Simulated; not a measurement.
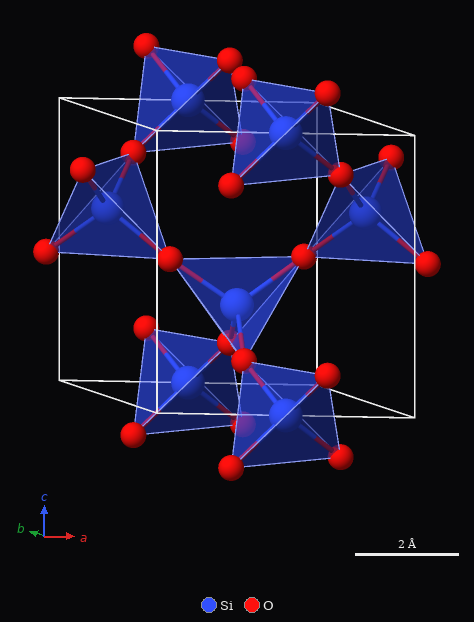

**Figure 1.** The input geometry (polyhedral view of the cell of the calculation, seen slightly off an axis; polyhedra are completed across the faces of the cell). An atom can appear more than once, as a periodic image.

# SiO$_{2}$: single-point calculation

System: SiO$_{2}$ (P6₂22, 9 atoms in the cell).
Method: DFT PBE, scalar-relativistic, plane waves, PAW, no spin polarisation.

The structure derives from a Materials Project entry. Figures and captions count atoms from 1; the log counts them from 0 in places.

Input file
```yaml
crystal:
  lattice:
    - [5.0610887587, 0.0, 0.0]
    - [-2.5305443793, 4.3830314358, 0.0]
    - [0.0, 0.0, 5.54050141]
  atoms:
    - { symbol: Si, position: [0.0, 0.5, 0.66666667] }
    - { symbol: Si, position: [0.5, 0.5, 0.33333333] }
    - { symbol: Si, position: [0.5, 0.0, 0.0] }
    - { symbol: O, position: [0.79137172, 0.58274343, 0.5] }
    - { symbol: O, position: [0.20862828, 0.79137172, 0.83333333] }
    - { symbol: O, position: [0.58274343, 0.79137172, 0.16666667] }
    - { symbol: O, position: [0.20862828, 0.41725657, 0.5] }
    - { symbol: O, position: [0.79137172, 0.20862828, 0.83333333] }
    - { symbol: O, position: [0.41725657, 0.20862828, 0.16666667] }
basis:
  ecutwfc: 420
kpoints:
  mp_grid: { grid: [6, 6, 4] }
hamiltonian:
  xc: pbe
scf:
  occupations: { method: gaussian, width: 0.1 }
output:
  forces: true
  stress: true
  eigenvalues: true
```

Launched with:
```bash
dft run input.yaml --threads 4 --pin off --max-ram 10240MiB --backend cpu --events-out ev --progress --plain --runs-dir out
```

The program's output
```
Engine: dft, aarch64-unknown-linux-gnu
Pseudopotentials: kind: paw
Pseudopotential: Si, paw, valence charge 4, recommended cutoff 420 eV (normal), Si.paw
Pseudopotential: O, paw, valence charge 6, recommended cutoff 420 eV (normal), O.paw
Functional definition: PBE
  parameter kappa = 0.804
  parameter beta = 0.06672455060314922
  exchange = pbe_x(kappa = kappa, mu = beta*pi^2/3)
  correlation = pbe_c(beta = beta)
Crystal: 9 atoms, lattice volume = 122.904 Å³
Basis set: ecut = 420 eV, 2449 PW (Γ), exchange–correlation on 72×72×80 points (8 copies of the dense FFT grid, shifted against one another)
Bands: 33, of which v1, the nominal top of the filled ones, is band 24 counted from 1 (23 counted from 0)
Symmetry: 12 space group operations
Space group: P6222 (ITA 180), of the structure as read, at distance tolerance 5.0e-5 Å
k-points: 21 of 144 (time reversal used)
Non-local potential: Si, projectors of the file, l = 0: 2, l = 1: 2, l = 2: 2
Non-local potential: O, projectors of the file, l = 0: 2, l = 1: 2, l = 2: 1
PAW form: soft (Blöchl's): semilocal exchange-correlation on the pseudo side does not see the compensation charge
PAW one-centre angular grid: Si, 110 points (default); XC on 64 Gauss nodes
PAW one-centre angular grid: O, 110 points (default); XC on 64 Gauss nodes
Initial density: superposition of atomic densities (neutral atoms: chi_scale 0, normalization atom), corrected by the library's trained network
Initial wavefunctions: pseudopotential atomic-orbital guess
Functional: x = pbe(κ = 0.804, μ = 0.2195149727645171), c = pbe(β = 0.06672455060314922)
SCF iter   1: F=—  HF=-5322.137968 eV  |F-HF|=—  |Δ(HF+E_count)|=         —  Δρ=1.68e-3  dr2=2.25e-3  ethr=1.77e-3  ⟨swp⟩=6.9  Hψ=3857  notcnv=0  defer=3
preconditioner: auto → Resta (q_TF=auto, 2.333 Å⁻¹)  ε∞=2.9  [insulator: Δε(μ)=5.708 eV  Ē_g=16.849 eV  σ=0.100 eV  W_gap=1.00  n_scr=22 (ndim 8)  ℏωp=23.2 eV  f_vac=0.192  D(μ)=0.00/eV (n_scr^D=0)  ε∞_Penn≈2.9]
SCF iter   2: F=—  HF=-5322.139510 eV  |F-HF|=—  |Δ(HF+E_count)|=   1.54e-3  Δρ=6.15e-4  dr2=1.89e-4  ethr=4.69e-6  ⟨swp⟩=2.2  Hψ=1302  notcnv=0  defer=5
SCF iter   3: F=—  HF=-5322.139862 eV  |F-HF|=—  |Δ(HF+E_count)|=   3.52e-4  Δρ=2.72e-4  dr2=4.77e-5  ethr=3.94e-7  ⟨swp⟩=2.5  Hψ=1166  notcnv=0  defer=1
automatic band count: iteration 3 solves 32 bands in place of 33: the levels show a gap, and the empty bands left out lie too high to hold charge; the band table lists the bands solved (type scf.n_extra_bands for more)
SCF iter   4: F=—  HF=-5322.139936 eV  |F-HF|=—  |Δ(HF+E_count)|=   7.37e-5  Δρ=3.82e-5  dr2=1.78e-6  ethr=9.93e-8  ⟨swp⟩=2.0  Hψ=1051  notcnv=0  defer=1
SCF iter   5: F=—  HF=-5322.139938 eV  |F-HF|=—  |Δ(HF+E_count)|=   1.90e-6  Δρ=7.94e-6  dr2=1.24e-7  ethr=3.71e-9  ⟨swp⟩=3.0  Hψ=1335  notcnv=0  defer=1
SCF iter   6: F=-5322.139938 eV  HF=-5322.139938 eV  |F-HF|=6.01e-9  |Δ(HF+E_count)|=   1.54e-7  Δρ=1.61e-6  dr2=4.69e-9  ethr=2.08e-10  ⟨swp⟩=8.2  Hψ=2897  notcnv=0
SCF 1 converged in 6 iterations: F = -5322.139938 eV  dr2 = 4.69e-9
  greatest PAW one-centre occupation: 0.862 electrons in one spin orbital (limit 2), on the O atom at site 6 (counted from 0), in its partial waves of l = 0
SCF converged after 6 iterations
Free energy (F): -5322.139938 eV
Harris-Foulkes:  -5322.139938 eV  (|F-HF|=6.01e-9)
Internal energy: -5322.139938 eV  (E = F + TS)
E sigma→0 (E₀):  -5322.139938 eV
Fermi energy:    4.717008 eV
--- Per-component energies (eV) ---
  E_band       = -243.167251
  E_kinetic    = 1210.039188
  E_local      = -3182.139682  (includes V_loc(G=0)·N_el)
  E_nonlocal   = 361.100518
  E_hartree    = 1154.992464
  E_xc         = -612.917510
  E_vxc        = -711.430608  (∫ρ·V_xc dr)
  E_paw        = -2494.607772  (= ΣΔE_a)
  E_vpaw       = -230.737415  (= ΣTr[D̂ρ^β])
  E_aug_tail   = 0.015703  (compensation charges beyond the density's cutoff)
  E_ewald      = -1758.622848
  E_smearing   = -0.000000  (= −TS)
  E_closure    = 0.000000  (closes the sum)
  Σ components = -5322.139938   (vs F -5322.139938, Δ=0.00e0)
--- Forces (eV/Å), atoms counted from 1 ---
  atom   1  Si    -0.00000000     0.00000000     0.00000000
  atom   2  Si    -0.00000000    -0.00000000    -0.00000000
  atom   3  Si    -0.00000000    -0.00000000    -0.00000000
  atom   4  O      0.00000000     0.24896783    -0.00000000
  atom   5  O     -0.21561246     0.12448391    -0.00000000
  atom   6  O      0.21561246     0.12448391     0.00000000
  atom   7  O     -0.00000000    -0.24896783    -0.00000000
  atom   8  O      0.21561246    -0.12448391    -0.00000000
  atom   9  O     -0.21561246    -0.12448391     0.00000000
  max |Σ_I F_I| component: 8.33e-17 eV/Å
--- Stress (GPa, compression-positive) ---
        5.005725      -0.000000       0.000000
       -0.000000       5.005725       0.000000
       -0.000000      -0.000000       4.928151
  P = ⅓ Tr σ = 4.9799 GPa (49.799 kbar)
--- Band table (eV; the first three rows and the last of 21) ---
  k-point 0: bands = ["-17.5630", "-16.1019", "-16.1019", "-15.5036", "-15.4536", "-15.4536", "-6.6906", "-6.6906", "-3.8580", "-3.5883", "-3.4935", "-3.4935", "-1.0290", "-1.0021", "-1.0021", "-0.7054", "0.1327", "0.1409", "0.1409", "0.8708", "0.8708", "1.3981", "1.3981", "1.6663", "7.5769", "10.8588", "10.8588", "11.0975", "11.0975", "11.9795", "12.9891", "14.0407"]
  k-point 1: bands = ["-17.4506", "-16.6488", "-15.6386", "-15.4960", "-15.4622", "-15.4517", "-7.5450", "-5.5839", "-3.9228", "-3.8519", "-3.8301", "-3.0367", "-1.0645", "-0.9171", "-0.7855", "-0.5404", "-0.1239", "0.0329", "0.1061", "0.2385", "0.9113", "1.3747", "1.7338", "1.7884", "8.1286", "10.5694", "10.5799", "11.0179", "11.7597", "12.3672", "12.6427", "13.8809"]
  k-point 2: bands = ["-17.1292", "-17.1292", "-15.4785", "-15.4785", "-15.4518", "-15.4499", "-7.8722", "-4.5377", "-4.5377", "-3.9823", "-3.9823", "-2.8010", "-0.8738", "-0.8738", "-0.6663", "-0.2724", "-0.2724", "-0.2179", "-0.2179", "0.0249", "0.7143", "1.5656", "1.8524", "1.8524", "9.4069", "9.4069", "10.3833", "11.6702", "11.6702", "12.3996", "13.3229", "13.3229"]
  k-point 20: bands = ["-17.0645", "-16.4117", "-16.4117", "-15.5143", "-15.4820", "-15.4820", "-6.1133", "-6.1133", "-4.9947", "-3.4357", "-3.4357", "-3.2439", "-1.4069", "-1.0287", "-1.0287", "-0.2738", "-0.1375", "-0.1375", "0.8307", "0.8307", "0.9564", "0.9845", "1.1929", "1.1929", "10.4539", "11.3726", "11.3726", "11.5838", "11.9400", "11.9400", "12.4061", "12.4061"]
```

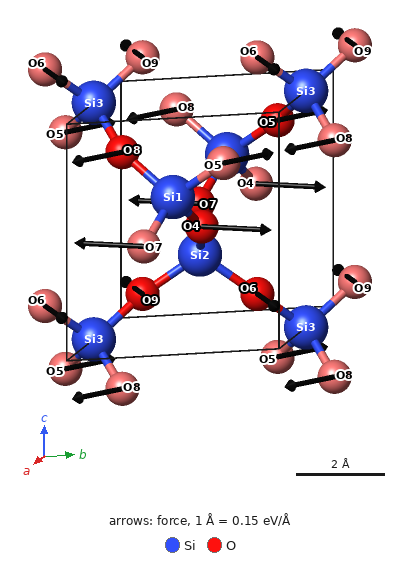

**Figure 2.** Forces on the atoms as black arrows (ball-and-stick view of the cell of the calculation, seen slightly off an axis; neighbours outside the cell are drawn fainter; atoms are numbered from 1 in the order of the input). The largest act on all 6 O atoms (0.25 eV/Å). The geometry is not a stationary point of this energy.

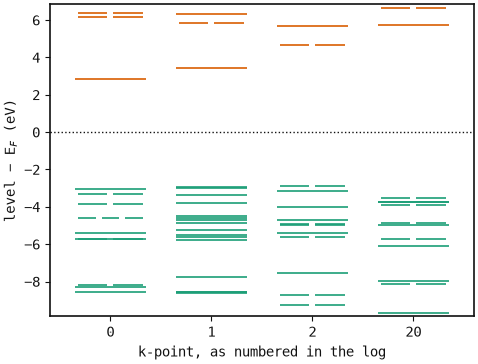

**Figure 3.** Kohn–Sham levels near the Fermi level (dotted) at the few k-points that the log prints; levels within 0.02 eV of each other stand side by side. Among these points the highest filled and lowest empty levels are 5.72 eV apart, which is the gap on the mesh.

Summary

```tsv
quantity	value
outcome	converged
space group (tolerance 0.01 Å)	P6₂22 (180)
electrons treated	48
free energy	−5322.1399 eV
Fermi energy	4.717 eV
gap on the k-point mesh	5.72 eV
pressure	4.98 GPa
largest force (length of the vector)	0.249 eV/Å
hardware	4 threads of Arm Neoverse V1, 24 GiB of memory available, shared host
wall time	2.1 s (CPU time 7.7 s)
peak memory	0.39 GiB
```
